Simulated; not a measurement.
**Single-point calculation of GaSi₁₅O₃₂ (charge −1) (part 1 of 2)**

The run: single-point calculation of GaSi₁₅O₃₂ (defect cell, 48 atoms in the cell, total charge −1). Method and program: DFT PBE, scalar-relativistic, plane waves, PAW, spin-polarised.

The structure derives from an entry of the Crystallography Open Database.

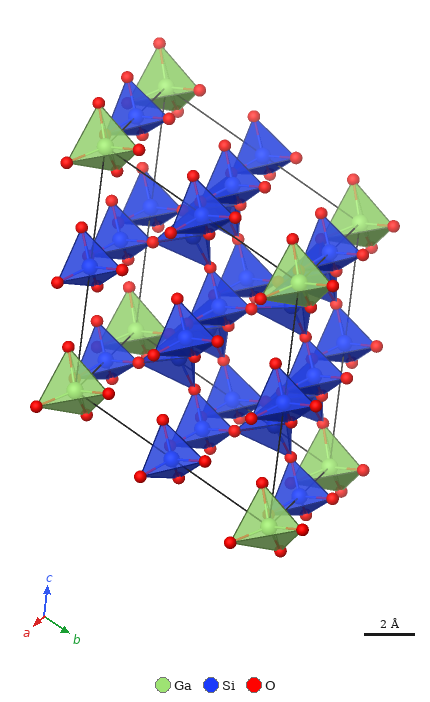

Figure 1. The structure (polyhedral view of the cell of the calculation, seen slightly off an axis; polyhedra are completed across the faces of the cell). An atom can appear more than once, as a periodic image.

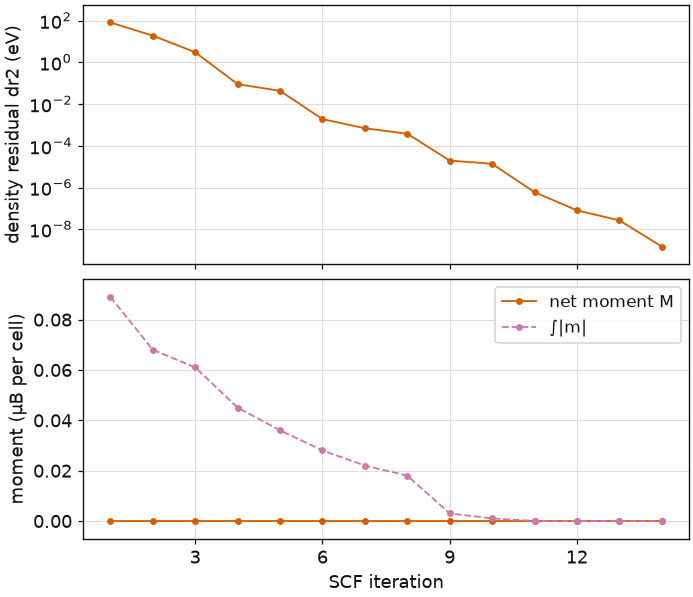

Figure 2. Convergence of the self-consistent field: density residual dr2 and magnetic moment against the SCF iteration. The residual falls at every step. The net moment stays at 0.0 μB per cell, and ∫|m| falls to zero.

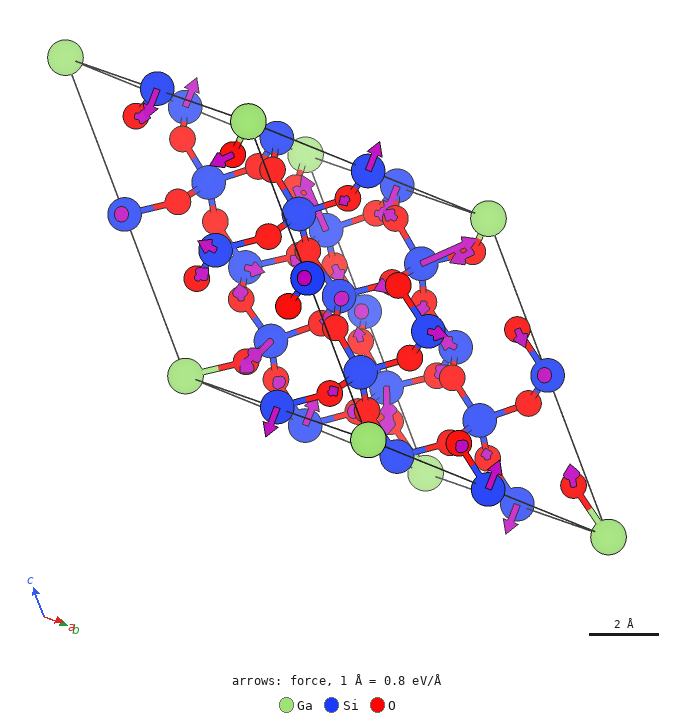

Figure 3. Forces on the atoms as pink arrows (ball-and-stick view of the cell of the calculation, seen at an oblique angle); the smallest are left out. The largest act on Si16 (1.51 eV/Å); Si13 (1.50 eV/Å); Si14 (1.49 eV/Å); Si9 (1.48 eV/Å), among others. Atoms are counted from 1 in the order of the input and aren't labelled in the picture. The geometry is not a stationary point of this energy.

The input that produced these results follows, with the program's output.

Input file
```yaml
crystal:
  lattice:
    - [9.4962, 0.0, 0.0]
    - [0.0, 9.4962, 0.0]
    - [-4.7481, -4.7481, 7.488]
  atoms:
    - { symbol: Ga, position: [0.000183887, 0.000233233, 1.4332e-05], spin: 0.2 }
    - { symbol: Si, position: [0.0033979568, -0.0020947674, 0.5075995626] }
    - { symbol: Si, position: [0.4912392255, -0.002340295, 0.4928065405] }
    - { symbol: Si, position: [0.5020083482, 0.00208221, 0.0039823581] }
    - { symbol: Si, position: [0.0015748046, 0.4948678278, 0.4923317685] }
    - { symbol: Si, position: [-0.0019932187, 0.4986170039, -0.0037958509] }
    - { symbol: Si, position: [0.4999588904, 0.5002271142, 4.8951e-06] }
    - { symbol: Si, position: [0.5041609108, 0.5094976683, 0.5073671562] }
    - { symbol: Si, position: [0.1355791888, 0.3793669437, 0.2529274856] }
    - { symbol: Si, position: [0.1263926552, 0.3740279152, 0.7473863904] }
    - { symbol: Si, position: [0.6209219099, 0.3734620936, 0.7473717825] }
    - { symbol: Si, position: [0.6253909203, 0.3793602261, 0.2528692027] }
    - { symbol: Si, position: [0.125783475, 0.8633577874, 0.7464020594] }
    - { symbol: Si, position: [0.1177793769, 0.8746200329, 0.2534375347] }
    - { symbol: Si, position: [0.6276671401, 0.8739219259, 0.253050314] }
    - { symbol: Si, position: [0.6207577909, 0.8828342536, 0.7465525173] }
    - { symbol: O, position: [0.3180710929, 0.517344062, 0.387477797] }
    - { symbol: O, position: [0.3131333361, 0.5015032475, 0.8739076288] }
    - { symbol: O, position: [0.8096123957, 0.4957854194, 0.8716478576] }
    - { symbol: O, position: [0.8144697417, 0.5003556609, 0.3724319018] }
    - { symbol: O, position: [0.3115750719, 0.9951115361, 0.8771586973] }
    - { symbol: O, position: [0.304522993, 0.9987279824, 0.3666066957] }
    - { symbol: O, position: [0.8160637114, 0.9981377902, 0.3820263717] }
    - { symbol: O, position: [0.7989085675, 1.01897801, 0.8611554964], spin: 0.12 }
    - { symbol: O, position: [0.1574205361, 0.2015786223, 0.1378346253], spin: 0.12 }
    - { symbol: O, position: [0.1290420511, 0.1851313731, 0.6292452877] }
    - { symbol: O, position: [0.6164335792, 0.185272526, 0.6181427072] }
    - { symbol: O, position: [0.6231822478, 0.1906709315, 0.1283349985] }
    - { symbol: O, position: [0.129957061, 0.6807985763, 0.6128525666] }
    - { symbol: O, position: [0.1184739415, 0.6887550745, 0.1225079283] }
    - { symbol: O, position: [0.6275177542, 0.6868561255, 0.1260255815] }
    - { symbol: O, position: [0.6312677552, 0.696150228, 0.6327692546] }
    - { symbol: O, position: [0.0620136865, 0.3678272887, 0.3658729271] }
    - { symbol: O, position: [0.06176768, 0.376602223, 0.8717077815] }
    - { symbol: O, position: [0.5605883621, 0.3727212634, 0.8738821952] }
    - { symbol: O, position: [0.5659755416, 0.3838466057, 0.3817470766] }
    - { symbol: O, position: [0.0622324603, 0.8421486196, 0.8611578502], spin: 0.12 }
    - { symbol: O, position: [0.0696693773, 0.8704977204, 0.3875817862] }
    - { symbol: O, position: [0.5581702585, 0.8723020801, 0.3725694958] }
    - { symbol: O, position: [0.5656104407, 0.8819842719, 0.8772868923] }
    - { symbol: O, position: [0.0042220253, 0.4353719843, 0.1230557325] }
    - { symbol: O, position: [0.0015463942, 0.4320378376, 0.617199823] }
    - { symbol: O, position: [0.4997321103, 0.4433423813, 0.6284214786] }
    - { symbol: O, position: [0.4985837075, 0.4397457063, 0.1261870158] }
    - { symbol: O, position: [0.0014076423, 0.9361103375, 0.6324778126] }
    - { symbol: O, position: [-0.0185968496, 0.9384467278, 0.1393143923], spin: 0.12 }
    - { symbol: O, position: [0.5054933329, 0.9385090616, 0.128937057] }
    - { symbol: O, position: [0.4830907775, 0.9317610774, 0.6128488875] }
magnetization:
  spin_polarized: true
total_charge: -1
basis:
  ecutwfc: 420
  fft_grid_basis: typed
kpoints:
  mp_grid: { grid: [2, 2, 2] }
hamiltonian:
  xc: pbe
  pseudopotentials: { kind: paw }
scf:
  occupations: { method: gaussian, width: 0.05 }
output:
  forces: true
  stress: false
  eigenvalues: true
  bader: true
  write_density: true
  volumetric_format: npy
  populations: true
```

Run as:
```bash
dft run input.yaml --threads 4 --pin off --max-ram 10240MiB --backend cpu --events-out ev --progress --plain --runs-dir out
```

What the program printed
```
Engine: dft, aarch64-unknown-linux-gnu
Pseudopotentials: kind: paw
Pseudopotential: Ga, paw, valence charge 13, recommended cutoff 420 eV (normal), Ga.paw
Pseudopotential: Si, paw, valence charge 4, recommended cutoff 420 eV (normal), Si.paw
Pseudopotential: O, paw, valence charge 6, recommended cutoff 420 eV (normal), O.paw
Functional definition: PBE
  parameter kappa = 0.804
  parameter beta = 0.06672455060314922
  exchange = pbe_x(kappa = kappa, mu = beta*pi^2/3)
  correlation = pbe_c(beta = beta)
Crystal: 48 atoms, lattice volume = 675.251 Å³
Basis set: ecut = 420 eV, 13185 PW (Γ), exchange–correlation on 128×128×144 points (8 copies of the dense FFT grid, shifted against one another)
Bands: 182, of which v1, the nominal top of the filled ones, is band 133 counted from 1 (132 counted from 0)
Symmetry: 1 space group operations
Space group: P1 (ITA 1), of the structure as read, at distance tolerance 8.8e-5 Å
Magnetic group: BNS 1.1 (UNI 1), of the structure as read, at distance tolerance 8.8e-5 Å
k-points: 8
Non-local potential: Ga, projectors of the file, l = 0: 2, l = 1: 2, l = 2: 3, l = 3: 1
Non-local potential: Si, projectors of the file, l = 0: 2, l = 1: 2, l = 2: 2
Non-local potential: O, projectors of the file, l = 0: 2, l = 1: 2, l = 2: 1
PAW form: soft (Blöchl's): semilocal exchange-correlation on the pseudo side does not see the compensation charge
PAW one-centre angular grid: Ga, 590 points (default); XC on 64 Gauss nodes
PAW one-centre angular grid: Si, 110 points (default); XC on 64 Gauss nodes
PAW one-centre angular grid: O, 110 points (default); XC on 64 Gauss nodes
Initial density: superposition of atomic densities (chi_scale 0.1, normalization cell, long waves kept (reshape's long-wave potential 0.37 eV rms))
Starting moments: Σ|m| = 0.68 μB on 5 of 48 sites
Initial wavefunctions: pseudopotential atomic-orbital guess
Functional: x = pbe(κ = 0.804, μ = 0.2195149727645171), c = pbe(β = 0.06672455060314922)
SCF iter   1: F=—  HF=-31548.710471 eV  |F-HF|=—  |Δ(HF+E_count)|=         —  Δρ=5.87e-2 (↑5.54e-2 ↓5.87e-2)  dr2=8.21e1  dr2_m=1.29e-1  M=0.000 μB ∫|m|=0.089 μB  β_m=0.30  ethr=3.10e-3  ⟨swp⟩=6.7  Hψ=13198  notcnv=0  defer=184
preconditioner: auto → Resta (q_TF=auto, 2.336 Å⁻¹)  ε∞=2.7  [insulator: Δε(μ)=6.134 eV  Ē_g=17.950 eV  σ=0.050 eV  W_gap=1.00  n_scr=144 (ndim 8)  ℏωp=23.3 eV  f_vac=0.099  D(μ)=0.00/eV (n_scr^D=0)  ε∞_Penn≈2.7]
spin=Collinear: Resta preconditioning applied to the charge; magnetization (m = ρ↑ − ρ↓) channel mixes plain (no charge-response kernel on spin).
SCF iter   2: F=—  HF=-31529.080409 eV  |F-HF|=—  |Δ(HF+E_count)|=    1.96e1  Δρ=2.85e-2 (↑2.62e-2 ↓2.85e-2)  dr2=1.92e1  dr2_m=6.42e-2  M=0.000 μB ∫|m|=0.068 μB  β_m=0.30  ethr=3.10e-3  ⟨swp⟩=3.0  Hψ=5654  notcnv=0  defer=674
SCF iter   3: F=—  HF=-31524.803880 eV  |F-HF|=—  |Δ(HF+E_count)|=    4.28e0  Δρ=1.50e-2 (↑1.47e-2 ↓1.50e-2)  dr2=3.07e0  dr2_m=3.26e-2  M=0.000 μB ∫|m|=0.061 μB  β_m=0.30  ethr=3.10e-3  ⟨swp⟩=3.0  Hψ=4629  notcnv=0  defer=674
SCF iter   4: F=—  HF=-31524.450843 eV  |F-HF|=—  |Δ(HF+E_count)|=   3.53e-1  Δρ=2.95e-3 (↑2.95e-3 ↓2.14e-3)  dr2=9.05e-2  dr2_m=1.64e-2  M=0.000 μB ∫|m|=0.045 μB  β_m=0.30  ethr=1.15e-3  ⟨swp⟩=2.7  Hψ=5137  notcnv=0  defer=674
SCF iter   5: F=—  HF=-31524.482132 eV  |F-HF|=—  |Δ(HF+E_count)|=   3.13e-2  Δρ=2.13e-3 (↑2.13e-3 ↓1.54e-3)  dr2=4.35e-2  dr2_m=8.45e-3  M=0.000 μB ∫|m|=0.036 μB  β_m=0.30  ethr=3.40e-5  ⟨swp⟩=2.0  Hψ=2342  notcnv=0  defer=674
SCF iter   6: F=—  HF=-31524.512526 eV  |F-HF|=—  |Δ(HF+E_count)|=   3.04e-2  Δρ=9.56e-4 (↑9.56e-4 ↓8.40e-4)  dr2=1.91e-3  dr2_m=4.39e-3  M=0.000 μB ∫|m|=0.028 μB  β_m=0.30  ethr=1.64e-5  ⟨swp⟩=2.0  Hψ=3754  notcnv=0  defer=674
SCF iter   7: F=—  HF=-31524.513868 eV  |F-HF|=—  |Δ(HF+E_count)|=   1.34e-3  Δρ=6.40e-4 (↑6.25e-4 ↓6.40e-4)  dr2=6.99e-4  dr2_m=2.30e-3  M=0.000 μB ∫|m|=0.022 μB  β_m=0.30  ethr=7.19e-7  ⟨swp⟩=2.0  Hψ=3350  notcnv=0  defer=674
Mixer restart at iter 7: flushing history
spin-set hold released at iteration 7 (site moments contracting): the magnetisation degrees of freedom join the quasi-Newton model from the next iteration; the mixer history was flushed
SCF iter   8: F=—  HF=-31524.514353 eV  |F-HF|=—  |Δ(HF+E_count)|=   4.85e-4  Δρ=4.67e-4 (↑4.51e-4 ↓4.67e-4)  dr2=3.82e-4  dr2_m=1.22e-3  M=0.000 μB ∫|m|=0.018 μB  β_m=0.65  ethr=2.63e-7  ⟨swp⟩=2.0  Hψ=2610  notcnv=0  defer=674
SCF iter   9: F=—  HF=-31524.515084 eV  |F-HF|=—  |Δ(HF+E_count)|=   7.31e-4  Δρ=4.79e-5 (↑3.21e-5 ↓4.79e-5)  dr2=1.97e-5  dr2_m=6.53e-6  M=0.000 μB ∫|m|=0.003 μB  β_m=0.82  ethr=1.44e-7  ⟨swp⟩=2.5  Hψ=3947  notcnv=0  defer=674
SCF iter  10: F=—  HF=-31524.515694 eV  |F-HF|=—  |Δ(HF+E_count)|=   6.10e-4  Δρ=3.38e-5 (↑3.38e-5 ↓1.85e-5)  dr2=1.38e-5  dr2_m=4.79e-7  M=0.000 μB ∫|m|=0.001 μB  β_m=0.72  ethr=7.42e-9  ⟨swp⟩=2.4  Hψ=4671  notcnv=0  defer=674
SCF iter  11: F=—  HF=-31524.515692 eV  |F-HF|=—  |Δ(HF+E_count)|=   1.50e-6  Δρ=6.72e-6 (↑3.07e-6 ↓6.72e-6)  dr2=6.01e-7  dr2_m=4.02e-8  M=0.000 μB ∫|m|=0.000 μB  β_m=0.76  ethr=5.18e-9  ⟨swp⟩=2.0  Hψ=3918  notcnv=0  defer=674
SCF iter  12: F=—  HF=-31524.515693 eV  |F-HF|=—  |Δ(HF+E_count)|=   3.16e-7  Δρ=1.70e-6 (↑1.70e-6 ↓1.67e-6)  dr2=8.10e-8  dr2_m=7.76e-10  M=0.000 μB ∫|m|=0.000 μB  β_m=0.78  ethr=3.76e-11  ⟨swp⟩=16.8  Hψ=19401  notcnv=0
SCF iter  13: F=—  HF=-31524.515693 eV  |F-HF|=—  |Δ(HF+E_count)|=   2.58e-8  Δρ=1.17e-6 (↑1.17e-6 ↓1.13e-6)  dr2=2.67e-8  dr2_m=2.72e-10  M=0.000 μB ∫|m|=0.000 μB  β_m=0.70  ethr=3.05e-11  ⟨swp⟩=4.0  Hψ=8494  notcnv=0
SCF iter  14: F=-31524.515693 eV  HF=-31524.515693 eV  |F-HF|=5.75e-10  |Δ(HF+E_count)|=   1.93e-9  Δρ=2.73e-7 (↑2.73e-7 ↓2.45e-7)  dr2=1.49e-9  dr2_m=1.60e-10  M=0.000 μB ∫|m|=0.000 μB  ethr=1.00e-11  ⟨swp⟩=3.0  Hψ=6712  notcnv=0
SCF 1 converged in 14 iterations: F = -31524.515693 eV  dr2 = 1.49e-9
  greatest PAW one-centre occupation: 0.996 electrons in one spin orbital (limit 2), on the Ga atom at site 0 (counted from 0), in its partial waves of l = 2
WARN: the starting moments were not kept: the SCF closed with an absolute magnetisation of 1.4e-5 μB, where they sum to 0.68 μB in size (5 sites). That is at most 0.1 of that sum. Measured as dr2_m measures the in/out step, that magnetisation stands 2.8e-11 eV from none, at or under the dr2_threshold of 1.0e-7 eV: it is no larger than a step whose dr2_m would equal this threshold. The system may hold no moment; this SCF shows only that its start led to no more than that. To try another start: raise the starting moments (crystal.atoms[].spin, magnetization.per_species, magnetization.initial_magnetization, or on a non-collinear deck that types none of these the spinor_matrix: blocks that start its atoms; where the total moment is fixed, keep their sum and leave initial_magnetization as it is; typed ones take the place of any that the run laid by itself, positive ones on a crystal's lanthanoids without a Hubbard term where scf.initial_density.shell_occupations: [] is typed) or, if the notice of its spin-set hold's release reads "site moments contracting" or "site moments show no strong build", lengthen the hold (scf.mixing.spin_hold: { on: { confirm: 4 } }). Each may lead to a state that holds a moment. A second SCF, from the converged charge density, with the starting moments and any scf.initial_density.shell_occupations laid on it anew, would have followed, and was not run: the deck does not ask for one (magnetization.retry_lost_moments is false, the default). To let it run, set magnetization.retry_lost_moments: true and run the deck again, where that key's refused combinations let it; where memory then withholds it, that run's warning says so.
SCF converged after 14 iterations
Magnetization: 0.0000 μB (133.0000 up, 133.0000 down)
Absolute magnetization: 0.0000 μB (∫|ρ↑−ρ↓|, with the PAW one-centre terms)
Spin contamination: 0.0000 ħ² per cell (⟨S²⟩ above its minimum at these occupations)
Per-site moments (μB) at R_I (Å): [(1.4105036250346556e-7, 0.7548542747352667), (-7.249775292210998e-9, 0.6703023122637484), (-7.253602227771366e-9, 0.6703792083341121), (-6.905478120211995e-9, 0.6679416215078172), (-7.188060548913356e-9, 0.6703687238757141), (-6.964106563358241e-9, 0.6680554185036153), (-4.409647262976558e-9, 0.6707721679709232), (-7.2904464907302215e-9, 0.6703979812437515), (8.453888630001213e-8, 0.6670349543125791), (-2.0916730821787372e-9, 0.6697712061210813), (-2.0504404566295506e-9, 0.6698358385958474), (-2.0770621534996954e-9, 0.6697410876434169), (8.273194453621436e-8, 0.6669317091315393), (8.541419906326846e-8, 0.6671045516385877), (-2.3333361350242136e-9, 0.6697187841721096), (8.493813402865504e-8, 0.6669217362907089), (8.443195046774647e-8, 0.6721736346587153), (1.1665552234730622e-8, 0.6707878029556879), (1.7114773310180665e-8, 0.6680554185036153), (2.1246938451279314e-9, 0.6711243318318134), (7.616475778595904e-8, 0.6707516061878388), (7.816604163775322e-8, 0.6705268932478258), (5.679346086194912e-9, 0.6700996209662804), (-1.5532615679148625e-6, 0.6669217362907089), (-1.5477835735002372e-6, 0.6670349543125791), (2.955304450085078e-9, 0.6709989180932174), (4.939697732186647e-9, 0.6701663473243169), (1.8440842661135522e-8, 0.6679416215078172), (8.127332233983631e-8, 0.6723994389188935), (7.885728630169717e-8, 0.6708506017901936), (1.2435895226193974e-8, 0.6706601276651373), (7.820873727097078e-8, 0.6703979812437515), (7.745482771556361e-8, 0.6706166535275147), (1.7942697379350773e-8, 0.668076732273159), (1.1246656714730124e-8, 0.6707548007552063), (4.902874883032269e-9, 0.6700734924903079), (-1.5318883605087138e-6, 0.6669317091315393), (8.40478793820629e-8, 0.6721761578209736), (2.26628413906569e-9, 0.6711609288511488), (7.890382119075063e-8, 0.67071253847539), (7.849635901507611e-8, 0.67078470197014), (4.9851179380394365e-9, 0.6700897561989321), (2.7798640265237903e-9, 0.6709609313057845), (1.1696164424644727e-8, 0.6706813940785137), (7.563630632987833e-8, 0.6703023122637484), (-1.5546851248142728e-6, 0.6671045516385877), (1.9261266125595853e-8, 0.6679570610528882), (8.415973060811597e-8, 0.6723732494885678)]
Free energy (F): -31524.515693 eV
Harris-Foulkes:  -31524.515693 eV  (|F-HF|=5.75e-10)
Internal energy: -31524.515693 eV  (E = F + TS)
E sigma→0 (E₀):  -31524.515693 eV
Fermi energy:    4.621544 eV
--- Per-component energies (eV) ---
  E_band       = -1405.322990
  E_kinetic    = 6506.199963
  E_local      = -19970.637005  (includes V_loc(G=0)·N_el)
  E_nonlocal   = 2333.204124
  E_hartree    = 7589.970003
  E_xc         = -3287.285422
  E_vxc        = -3811.308411  (∫ρ·V_xc dr)
  E_paw        = -14779.637351  (= ΣΔE_a)
  E_vpaw       = -1642.805650  (= ΣTr[D̂ρ^β])
  E_aug_tail   = 0.082449  (compensation charges beyond the density's cutoff)
  E_ewald      = -9916.412454
  E_smearing   = -0.000000  (= −TS)
  E_closure    = -0.000000  (closes the sum)
  E_deformation_potential = -10.730458  (in the stress; not in F)
  Σ components = -31524.515693   (vs F -31524.515693, Δ=0.00e0)
```

Run time: the run behind this (48 atoms in its input) took 2.7 min of wall time on 4 threads of Arm Neoverse V2, with a peak memory of 3.4 GiB. The host was shared, so the time is rough. The program was a development build.
